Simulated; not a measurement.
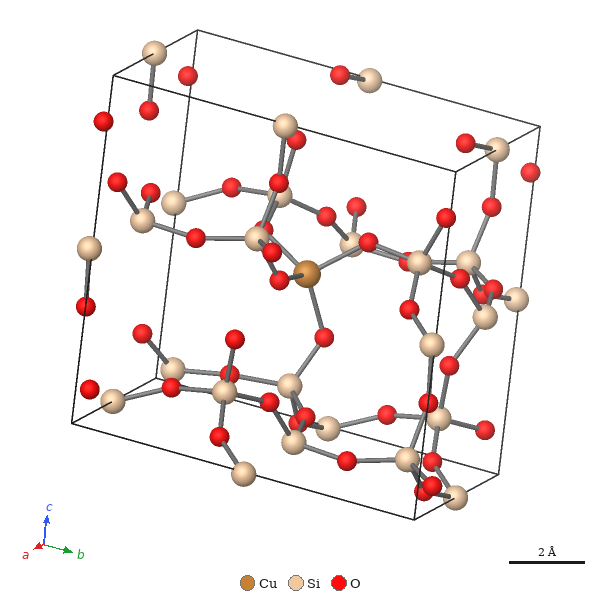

The crystal in a ball-and-stick representation, seen slightly off an axis. The wireframe shows the supercell. The host is SiO2, in a cell of 48 sites, and the cell carries a charge of -1.

Question: Describe the defect.

Answer: Copper on a silicon site (a substitutional impurity). It is bonded to four O in a distorted tetrahedral arrangement at about 1.9 Å.

Computational set-up: unnamed code, DFT PBE, scalar-relativistic, plane waves, PAW, an energy cutoff of 420 eV, a 2×2×2 sampling of the Brillouin zone, Gaussian smearing of 0.01 eV, collinear spins.

Question: Does the defective cell carry a moment?

Answer: Yes, 2.0 μB in the cell.

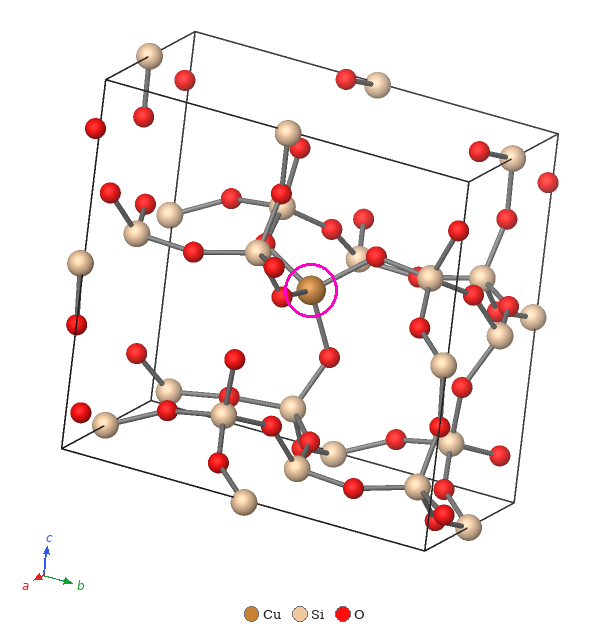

The same cell with a ring at the defect's site.

The atoms were relaxed in the host's cell with the program, DFT PBE, scalar-relativistic, plane waves, PAW.

Run time: the PBE relaxation behind this (48 atoms in its input) took 2.6 min on 4 threads of Intel Xeon at 2.5 GHz (Skylake/Cascade Lake), with a peak memory of 2.9 GiB. The machine was shared, and the program was a development build.
